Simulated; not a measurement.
## Charge state −1 of Ge_Al in Al2O3 (R-3c)

How does the lattice of Al2O3 (R-3c) respond to Ge_Al at charge −1, and which states lie at the filling edge? The model is a cell of 80 host atoms with 1 Al taken out and 1 Ge put in.

Method: plane-wave PAW DFT, PBEsol; relaxation and single points of a defect supercell at fixed charge in a uniform background.

## (1) Set-up

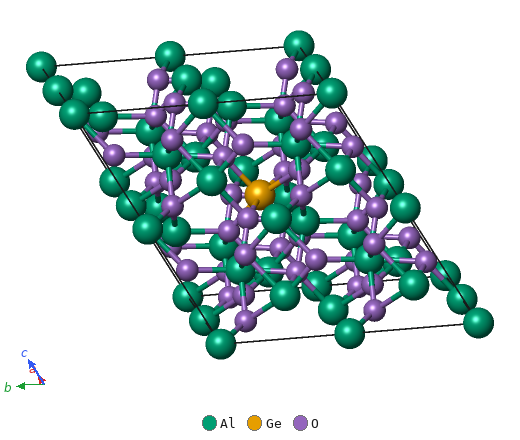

The starting structure, seen from a free direction (aluminium teal, germanium orange, oxygen purple). Bonds to atoms that aren't drawn are left out. Some periodic images of atoms are drawn too.

The cell holds 80 atoms: 31 Al, 1 Ge and 48 O. Cell: a = 10.278 Å, b = 10.278 Å, c = 10.278 Å, α = 55.3°, β = 55.3°, γ = 55.3°. It derives from Al2O3 (space group R-3c). Nearest the centre at fractional (0.426, 0.426, 0.426): Ge2 at 0.00 Å, O49 at 1.86 Å, O20 at 1.86 Å, O26 at 1.86 Å, O47 at 1.97 Å, O25 at 1.97 Å, O18 at 1.97 Å, Al1 at 2.66 Å. The cell carries charge −1.

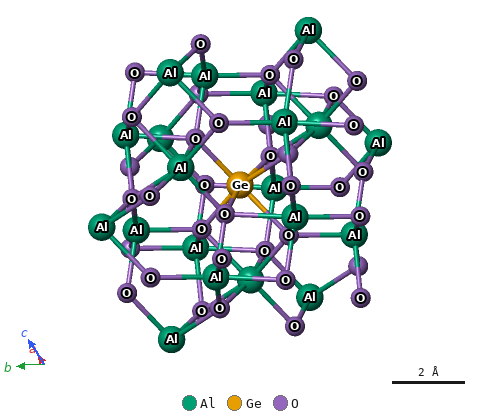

The atoms within 5 Å of the centre.

As a file:

```xyz
80
Lattice="4.7733 2.7559 8.6752 -4.7733 2.7559 8.6752 0.0000 -5.5117 8.6752" Properties=species:S:1:pos:R:3 pbc="T T T"
Al    0.0000    0.0000    8.4317
Ge    0.0000    0.0000   11.0876
Al    0.0000    0.0000    1.9253
Al    0.0000    0.0000    4.5811
O     0.9268   -1.3779    5.4220
O     1.6567    0.1137    7.5908
O    -1.6567   -0.1137    5.4220
O     0.7299    1.4916    5.4220
O    -0.7299   -1.4916    7.5908
O    -0.9268    1.3779    7.5908
Al    0.0000   -2.7559   12.7694
Al    0.0000   -2.7559   15.4252
Al    0.0000   -2.7559    6.2629
Al    0.0000   -2.7559    8.9188
O     0.9268   -4.1338    9.7597
O     1.6567   -2.6422   11.9285
O    -1.6567   -2.8696    9.7597
O     0.7299   -1.2642    9.7597
O    -0.7299   -4.2475   11.9285
O    -0.9268   -1.3779   11.9285
Al   -2.3867    1.3779   12.7694
Al   -2.3867    1.3779   15.4252
Al   -2.3867    1.3779    6.2629
Al   -2.3867    1.3779    8.9188
O    -1.4598    0.0000    9.7597
O    -0.7299    1.4916   11.9285
O    -4.0434    1.2642    9.7597
O    -1.6567    2.8696    9.7597
O    -3.1166   -0.1137   11.9285
O    -3.3135    2.7559   11.9285
Al   -2.3867   -1.3779   17.1070
Al   -2.3867   -1.3779   19.7628
Al   -2.3867   -1.3779   10.6005
Al   -2.3867   -1.3779   13.2564
O    -1.4598   -2.7559   14.0973
O    -0.7299   -1.2642   16.2661
O    -4.0434   -1.4916   14.0973
O    -1.6567    0.1137   14.0973
O    -3.1166   -2.8696   16.2661
O    -3.3135    0.0000   16.2661
Al    2.3867    1.3779   12.7694
Al    2.3867    1.3779   15.4252
Al    2.3867    1.3779    6.2629
Al    2.3867    1.3779    8.9188
O     3.3135    0.0000    9.7597
O     4.0434    1.4916   11.9285
O     0.7299    1.2642    9.7597
O     3.1166    2.8696    9.7597
O     1.6567   -0.1137   11.9285
O     1.4598    2.7559   11.9285
Al    2.3867   -1.3779   17.1070
Al    2.3867   -1.3779   19.7628
Al    2.3867   -1.3779   10.6005
Al    2.3867   -1.3779   13.2564
O     3.3135   -2.7559   14.0973
O     4.0434   -1.2642   16.2661
O     0.7299   -1.4916   14.0973
O     3.1166    0.1137   14.0973
O     1.6567   -2.8696   16.2661
O     1.4598    0.0000   16.2661
Al    0.0000    2.7559   17.1070
Al    0.0000    2.7559   19.7628
Al    0.0000    2.7559   10.6005
Al    0.0000    2.7559   13.2564
O     0.9268    1.3779   14.0973
O     1.6567    2.8696   16.2661
O    -1.6567    2.6422   14.0973
O     0.7299    4.2475   14.0973
O    -0.7299    1.2642   16.2661
O    -0.9268    4.1338   16.2661
Al    0.0000    0.0000   21.4446
Al    0.0000    0.0000   24.1004
Al    0.0000    0.0000   14.9382
Al    0.0000    0.0000   17.5940
O     0.9268   -1.3779   18.4349
O     1.6567    0.1137   20.6037
O    -1.6567   -0.1137   18.4349
O     0.7299    1.4916   18.4349
O    -0.7299   -1.4916   20.6037
O    -0.9268    1.3779   20.6037
```

Known beforehand: the electronic dielectric constant, (3.29, 3.29, 3.26), and the static one, (9.66, 9.66, 11.75), from a response run on this crystal (DFPT, PBEsol) at that run's own cell.

The cell's shortest repeat is 9.5 Å.

## (2) Geometry, PBEsol

Each atom starts 0.05 Å or so off its site in a random direction: a symmetric start keeps its symmetry, and would miss off-centre moves and Jahn–Teller distortions. Forces are taken at one point at (¼, ¼, ¼). The cell holds 1 electron more than the neutral one, with a uniform background that keeps it neutral on the whole.

qm1.relax/input.yaml

```yaml
crystal:
  lattice:
    - [2.38665266, 1.37793456, 4.33762254]
    - [-2.38665266, 1.37793456, 4.33762254]
    - [0.0, -2.75586912, 4.33762254]
  atoms:
    - { symbol: Al, position: [0.6479532, 0.6479532, 0.6479532] }
    - { symbol: Al, position: [0.8520468, 0.8520468, 0.8520468] }
    - { symbol: Al, position: [0.1479532, 0.1479532, 0.1479532] }
    - { symbol: Al, position: [0.3520468, 0.3520468, 0.3520468] }
    - { symbol: O, position: [0.44416831, 0.05583169, 0.75] }
    - { symbol: O, position: [0.94416831, 0.25, 0.55583169] }
    - { symbol: O, position: [0.05583169, 0.75, 0.44416831] }
    - { symbol: O, position: [0.75, 0.44416831, 0.05583169] }
    - { symbol: O, position: [0.25, 0.55583169, 0.94416831] }
    - { symbol: O, position: [0.55583169, 0.94416831, 0.25] }
  supercell: [2, 2, 2]
  defects: [{ substitution: { at: 1, symbol: Ge } }]
total_charge: -1
basis:
  ecutwfc: 420
  xc_grid: 2
hamiltonian:
  xc: pbesol
  pseudopotentials: { kind: paw, paw: { folder: soft_1 }, xc_functional: pbe }
kpoints:
  mp_grid: { grid: [1, 1, 1], shift: [0.25, 0.25, 0.25] }
scf:
  occupations: { method: fixed }
  max_iter: 100
output:
  forces: true
  charged_corrections: { epsilon: [3.29, 3.29, 3.26], static_epsilon: [9.66, 9.66, 11.75] }
relax:
  f_tol: 0.02
  max_steps: 80
  random_displacement: { amplitude: 0.05, seed: 7693 }
checkpoint:
  write: "../qm1.relax.run"
  compress: false
  write_wavefunctions: true
  write_every: 100000
```

Run with:

```
$ dft run input.yaml --threads 4 --pin off --max-ram 7536MiB --backend cpu --events-out ev --progress --plain --runs-dir out
```

Numbers of over 12 decimals in the logs are rounded to 6 here.

Output:

```text
[... repeated set-up lines and file paths are left out, and long positions are rounded to six places ...]
Engine: dft, aarch64-unknown-linux-gnu
Pseudopotentials: kind: paw
Pseudopotential: Al, paw, valence charge 3, recommended cutoff 420 eV (normal), soft_1/Al.paw
Pseudopotential: Ge, paw, valence charge 14, recommended cutoff 420 eV (normal), soft_1/Ge.paw
Pseudopotential: O, paw, valence charge 6, recommended cutoff 420 eV (normal), soft_1/O.paw
Functional definition: PBEsol
  exchange = pbesol_x
  correlation = pbesol_c
Crystal: 80 atoms, lattice volume = 684.717 Å³
Basis set: ecut = 420 eV, 13355 PW (Γ), exchange–correlation on 144×144×144 points (8 copies of the dense FFT grid, shifted against one another)
Bands: 278, of which v1, the nominal top of the filled ones, is band 198 counted from 1 (197 counted from 0)
Symmetry: 1 space group operations
k-points: 1
Non-local potential: Al, projectors of the file, l = 0: 2, l = 1: 2, l = 2: 1
Non-local potential: Ge, projectors of the file, l = 0: 2, l = 1: 2, l = 2: 3, l = 3: 1
Non-local potential: O, projectors of the file, l = 0: 2, l = 1: 2, l = 2: 1
PAW form: soft (Blöchl's): semilocal exchange-correlation on the pseudo side does not see the compensation charge
PAW frozen core: Al, regenerated for the run's functional, and the local potential with it (the file was generated under x = pbe(κ = 0.804, μ = 0.219515), c = pbe(β = 0.066725))
PAW frozen core: Ge, regenerated for the run's functional, and the local potential with it (the file was generated under x = pbe(κ = 0.804, μ = 0.219515), c = pbe(β = 0.066725))
PAW frozen core: O, regenerated for the run's functional, and the local potential with it (the file was generated under x = pbe(κ = 0.804, μ = 0.219515), c = pbe(β = 0.066725))
PAW one-centre angular grid: Al, 110 points (default); XC on 64 Gauss nodes
PAW one-centre angular grid: Ge, 590 points (default); XC on 64 Gauss nodes
PAW one-centre angular grid: O, 110 points (default); XC on 64 Gauss nodes
Initial density: superposition of atomic densities (chi_scale 0.1, normalization cell, long waves kept (reshape's long-wave potential 0.33 eV rms))
Initial wavefunctions: pseudopotential atomic-orbital guess
Functional: x = pbesol(κ = 0.804, μ = 0.123457), c = pbesol(β = 0.046)
SCF iter   1: F=—  HF=-47562.222586 eV  |F-HF|=—  |Δ(HF+E_count)|=         —  Δρ=1.13e-1  dr2=8.92e1  ethr=3.10e-3  ⟨swp⟩=5.0  Hψ=882  notcnv=0  defer=78
preconditioner: auto → Resta (q_TF=auto, 2.490 Å⁻¹)  ε∞=3.3  [insulator: Δε(μ)=1.870 eV  Ē_g=18.215 eV  n_scr=174 (ndim 8)  ℏωp=27.9 eV  f_vac=0.000  ε∞_Penn≈3.3]
SCF iter   2: F=—  HF=-47539.117351 eV  |F-HF|=—  |Δ(HF+E_count)|=    2.31e1  Δρ=4.15e-2  dr2=6.03e0  ethr=3.10e-3  ⟨swp⟩=4.0  Hψ=494  notcnv=0  defer=78
SCF iter   3: F=—  HF=-47537.648880 eV  |F-HF|=—  |Δ(HF+E_count)|=    1.47e0  Δρ=2.09e-2  dr2=1.87e0  ethr=1.52e-3  ⟨swp⟩=2.0  Hψ=486  notcnv=0  defer=78
SCF iter   4: F=—  HF=-47537.489066 eV  |F-HF|=—  |Δ(HF+E_count)|=   1.60e-1  Δρ=1.01e-2  dr2=1.06e0  ethr=4.71e-4  ⟨swp⟩=3.0  Hψ=407  notcnv=0  defer=78
SCF iter   5: F=—  HF=-47537.297749 eV  |F-HF|=—  |Δ(HF+E_count)|=   1.91e-1  Δρ=1.46e-3  dr2=7.70e-3  ethr=2.67e-4  ⟨swp⟩=3.0  Hψ=487  notcnv=0  defer=78
SCF iter   6: F=—  HF=-47537.303467 eV  |F-HF|=—  |Δ(HF+E_count)|=   5.72e-3  Δρ=5.91e-4  dr2=1.95e-3  ethr=1.94e-6  ⟨swp⟩=2.0  Hψ=405  notcnv=0  defer=78
SCF iter   7: F=—  HF=-47537.303380 eV  |F-HF|=—  |Δ(HF+E_count)|=   8.68e-5  Δρ=2.33e-4  dr2=2.96e-4  ethr=4.91e-7  ⟨swp⟩=2.0  Hψ=405  notcnv=0  defer=78
SCF iter   8: F=—  HF=-47537.303355 eV  |F-HF|=—  |Δ(HF+E_count)|=   2.49e-5  Δρ=5.58e-5  dr2=2.08e-5  ethr=7.48e-8  ⟨swp⟩=2.0  Hψ=397  notcnv=0  defer=78
SCF iter   9: F=-47537.303365 eV  HF=-47537.303368 eV  |F-HF|=2.59e-6  |Δ(HF+E_count)|=   1.27e-5  Δρ=2.73e-5  dr2=3.95e-6  ethr=2.53e-9  ⟨swp⟩=4.0  Hψ=823  notcnv=0
SCF 1 converged in 9 iterations: F = -47537.303365 eV  dr2 = 3.95e-6
  greatest PAW one-centre occupation: 0.999 electrons in one spin orbital (limit 2), on the Ge atom at site 1 (counted from 0), in its partial waves of l = 2
relax step   1: F+E_penalty+E_count = -47537.30336548 eV  Δ(F+E_penalty+E_count) = +0.000e0 eV  max|allowed force component| = 2.811e0 eV/Å  Δτ_max = 0.0000 Å  (9 SCF iters, dr2 threshold 1.00e-5 eV, accepted)
[... the SCF cycles and remarks between the steps are left out from here to the last step ...]
relax step   2: F+E_penalty+E_count = -47539.33565097 eV  Δ(F+E_penalty+E_count) = -2.032e0 eV  max|allowed force component| = 2.826e0 eV/Å  Δτ_max = 0.0747 Å  (6 SCF iters, dr2 threshold 1.00e-4 eV, accepted)
relax step   3: F+E_penalty+E_count = -47541.79439613 eV  Δ(F+E_penalty+E_count) = -2.459e0 eV  max|allowed force component| = 8.895e-1 eV/Å  Δτ_max = 0.1952 Å  (7 SCF iters, dr2 threshold 1.00e-4 eV, accepted)
relax step   4: F+E_penalty+E_count = -47542.09243846 eV  Δ(F+E_penalty+E_count) = -2.980e-1 eV  max|allowed force component| = 5.842e-1 eV/Å  Δτ_max = 0.2000 Å  (6 SCF iters, dr2 threshold 7.84e-5 eV, accepted)
relax step   5: F+E_penalty+E_count = -47542.18397668 eV  Δ(F+E_penalty+E_count) = -9.154e-2 eV  max|allowed force component| = 3.291e-1 eV/Å  Δτ_max = 0.0442 Å  (5 SCF iters, dr2 threshold 3.38e-5 eV, accepted)
relax step   6: F+E_penalty+E_count = -47542.21643524 eV  Δ(F+E_penalty+E_count) = -3.246e-2 eV  max|allowed force component| = 9.999e-2 eV/Å  Δτ_max = 0.0362 Å  (5 SCF iters, dr2 threshold 3.44e-5 eV, accepted)
relax step   7: F+E_penalty+E_count = -47542.21752425 eV  Δ(F+E_penalty+E_count) = -1.089e-3 eV  max|allowed force component| = 7.829e-3 eV/Å  Δτ_max = 0.0115 Å  (5 SCF iters, dr2 threshold 9.23e-7 eV, accepted)
iter 1 solved again at ethr=7.86e-11 eV; its pass at ethr=3.10e-3 eV (dr2=3.11e-7 eV) is discarded
SCF iter   1: F=—  HF=-47542.217513 eV  |F-HF|=—  |Δ(HF+E_count)|=         —  Δρ=9.15e-6  dr2=3.12e-7  ethr=7.86e-11  ⟨swp⟩=1.0  Hψ=631  notcnv=0  defer=75
SCF iter   2: F=-47542.217524 eV  HF=-47542.217524 eV  |F-HF|=2.98e-8  |Δ(HF+E_count)|=   1.10e-5  Δρ=3.97e-6  dr2=6.83e-8  ethr=2.53e-11  ⟨swp⟩=2.0  Hψ=833  notcnv=0
SCF 8 converged in 2 iterations: F = -47542.217524 eV  dr2 = 6.83e-8
relax step   8: F+E_penalty+E_count = -47542.21752433 eV  Δ(F+E_penalty+E_count) = -8.212e-8 eV  max|allowed force component| = 7.764e-3 eV/Å  Δτ_max = 0.0000 Å  (2 SCF iters, accepted)
NSCF: frozen V_eff on 1 k-points
the band table was solved once a step of the walk had ended and its energy, with any forces and stress, was formed, with the checks that follow a solve (1420 applications of the Hamiltonian). They found nothing against the state; [...]
SCF converged after 2 iterations
Free energy (F): -47542.217524 eV
Harris-Foulkes:  -47542.217524 eV  (|F-HF|=2.98e-8)
Internal energy: -47542.217524 eV  (E = F + TS)
E sigma→0 (E₀):  -47542.217524 eV
Fermi energy:    10.979290 eV
--- Per-component energies (eV) ---
  E_band       = 387.509238
  E_kinetic    = 9191.542350
  E_local      = -17966.528774  (includes V_loc(G=0)·N_el)
  E_nonlocal   = 3037.896198
  E_hartree    = 7047.333250
  E_xc         = -4729.088707
  E_vxc        = -5469.480546  (∫ρ·V_xc dr)
  E_paw        = -23688.813139  (= ΣΔE_a)
  E_vpaw       = -2500.626123  (= ΣTr[D̂ρ^β])
  E_aug_tail   = 0.038106  (compensation charges beyond the density's cutoff)
  E_ewald      = -20437.801878
  E_core_change = 3.205069  (= ΣΔE_core)
  E_smearing   = -0.000000  (= −TS)
  E_closure    = -0.000000  (closes the sum)
  E_deformation_potential = -18.661734  (in the stress; not in F)
  Σ components = -47542.217524   (vs F -47542.217524, Δ=0.00e0)
--- Forces (eV/Å), atoms counted from 1 ---
  atom   1  Al     0.00002450    -0.00020186    -0.00766986
  atom   2  Ge     0.00291293    -0.00067707    -0.00454859
  [... 15 atoms left out ...]
  atom  18  O     -0.00422546     0.00776387     0.00321255
  [... 1 atom left out ...]
  atom  20  O     -0.00111819    -0.00390663    -0.00067788
  [... 4 atoms left out ...]
  atom  25  O      0.00632528    -0.00104960     0.00250910
  atom  26  O     -0.00118629     0.00416546     0.00030781
  [... 20 atoms left out ...]
  atom  47  O     -0.00440668    -0.00536103     0.00184468
  [... 1 atom left out ...]
  atom  49  O      0.00152682    -0.00055250    -0.00019111
  [... 3 atoms left out ...]
  atom  53  Al    -0.00361239    -0.00063697    -0.00459151
  [... 9 atoms left out ...]
  atom  63  Al     0.00182834    -0.00288466    -0.00299477
  [... 17 atoms left out ...]
  max |Σ_I F_I| component: 8.05e-5 eV/Å
--- Charged-cell corrections in eV (Makov–Payne, q = -1.000 e, ε = [9.660, 9.660, 11.750]) ---
  F (periodic)     = -47542.217524  (uncorrected; the corrections below are reported, never added to it)
  E_corr1          = +0.228800  (monopole, q²α_M/2ε̄L, of the cell on which ε is isotropic)
  F Makov-Payne    = -47541.988725  (F + E_corr1; no measured alignment; for a localised charge, not one spread in a band: unchecked)
  no potential alignment in this run, which stands beside a crystal: run the host's input off dft write-host-input, and read the two finished runs by dft place-levels (neither reads a slab, a wire or a sheet, whose cell leaves a vacuum)
--- Band table (eV) ---
  k-point 0: bands = ["-13.4688", "-13.4687", "-13.4232", "-13.4057", [... 270 left out ...] "20.6558", "20.7008", "20.7079", "20.8422"]
--- Relaxed structure (8 steps of the walk, 8 accepted, 0 SCFs on fresh bases) ---
  F+E_penalty+E_count = -47542.21752433 eV   max|allowed force component| = 7.764e-3 eV/Å
  atoms:
    - { symbol: Al, position: [0.326981, 0.327307, 0.327740] }
    - { symbol: Ge, position: [0.436022, 0.436416, 0.436807] }
    [... 15 atoms left out ...]
    - { symbol: O, position: [0.376520, 0.205855, 0.531132] }
    [... 1 atom left out ...]
    - { symbol: O, position: [0.245888, 0.473662, 0.658532] }
    [... 4 atoms left out ...]
    - { symbol: O, position: [0.205556, 0.530699, 0.377281] }
    - { symbol: O, position: [0.473262, 0.658128, 0.246667] }
    [... 20 atoms left out ...]
    - { symbol: O, position: [0.530363, 0.376851, 0.206306] }
    [... 1 atom left out ...]
    - { symbol: O, position: [0.657820, 0.246197, 0.474051] }
    [... 3 atoms left out ...]
    - { symbol: Al, position: [0.575165, 0.071571, 0.573100] }
    [... 9 atoms left out ...]
    - { symbol: Al, position: [0.572331, 0.575497, 0.071989] }
    [... 17 atoms left out ...]
```

It took 76 s on 4 threads of Arm Neoverse V1, shared host; peak memory 1.4 GiB.

Relaxation path:

```
step  energy less that of the first step (eV)  largest force component (eV/Å)
   1                                   0.0000                          2.8113
   2                                  -2.0323                          2.8259
   3                                  -4.4910                          0.8895
   4                                  -4.7891                          0.5842
   5                                  -4.8806                          0.3291
   6                                  -4.9131                          0.1000
   7                                  -4.9142                          0.0078
   8                                  -4.9142                          0.0078
```

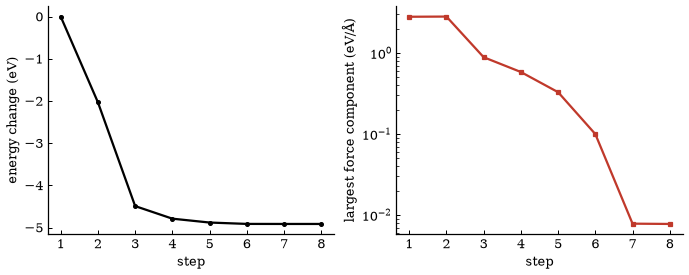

Energy and largest force along the relaxation.

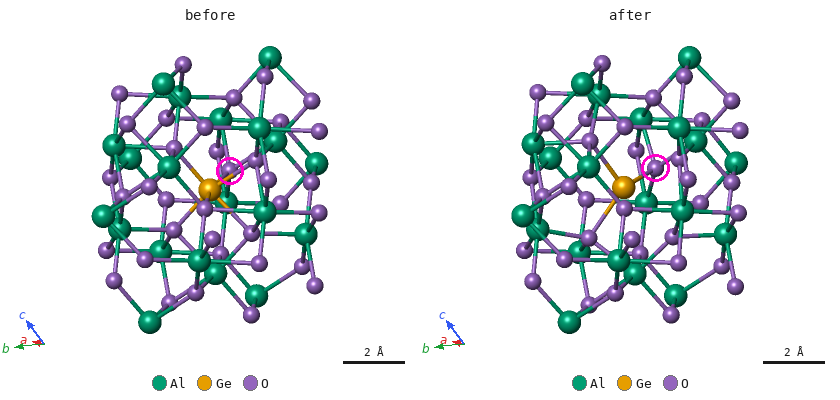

Before and after: the atoms that start within 5 Å of the centre. O49, which moves most, is ringed if it is among them.

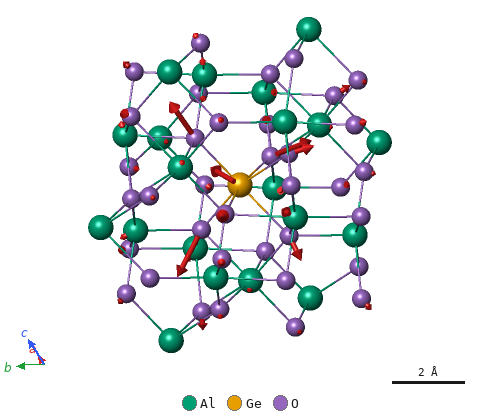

Displacements in the relaxation from the typed sites near the centre, exaggerated, the mean shift taken out; the longest in the cell stands for 0.31 Å.

The atoms that moved most (Å, from the sites as typed, ahead of the random displacement, the mean shift of all atoms taken out):

```
atom      dx      dy      dz  length
 O49   0.310  -0.005   0.030   0.311
 O20  -0.159  -0.265   0.030   0.311
 O26  -0.151   0.270   0.030   0.311
 Ge2   0.000   0.000   0.274   0.274
 O18   0.086  -0.055  -0.096   0.141
 O47   0.004   0.102  -0.096   0.140
 O25  -0.091  -0.047  -0.096   0.140
 Al1   0.000   0.000   0.091   0.091
```

The largest force component ends at 0.0078 eV/Å, within the tolerance of 0.02 eV/Å. The energy fell by 4.91 eV, counted from the randomly displaced start.

Neighbours of Ge2 at the end:

```
atom  distance (Å)
 O26         2.058
 O20         2.058
 O49         2.059
 O25         2.300
 O47         2.300
 O18         2.300
 Al1         2.839
Al33         2.876
Al63         2.876
Al53         2.877
```

[end of part 1 of 2]

[Logs are printed without paths, hosts, clocks, repeated set-up lines and the standing remarks that a program may print on its own settings, such as how far it seeks lower states.]

[Hosts, paths, dates, database ids (printed as entryN), source tags and the programs' standing remarks are cut or masked in the printed files.]

[A defect's name tells the site on which it was built; relaxed atoms can leave that site.]

[For some hosts the program warned that the k-mesh of the response run may be too coarse for force constants and the static dielectric constant; such warnings are not shown here.]
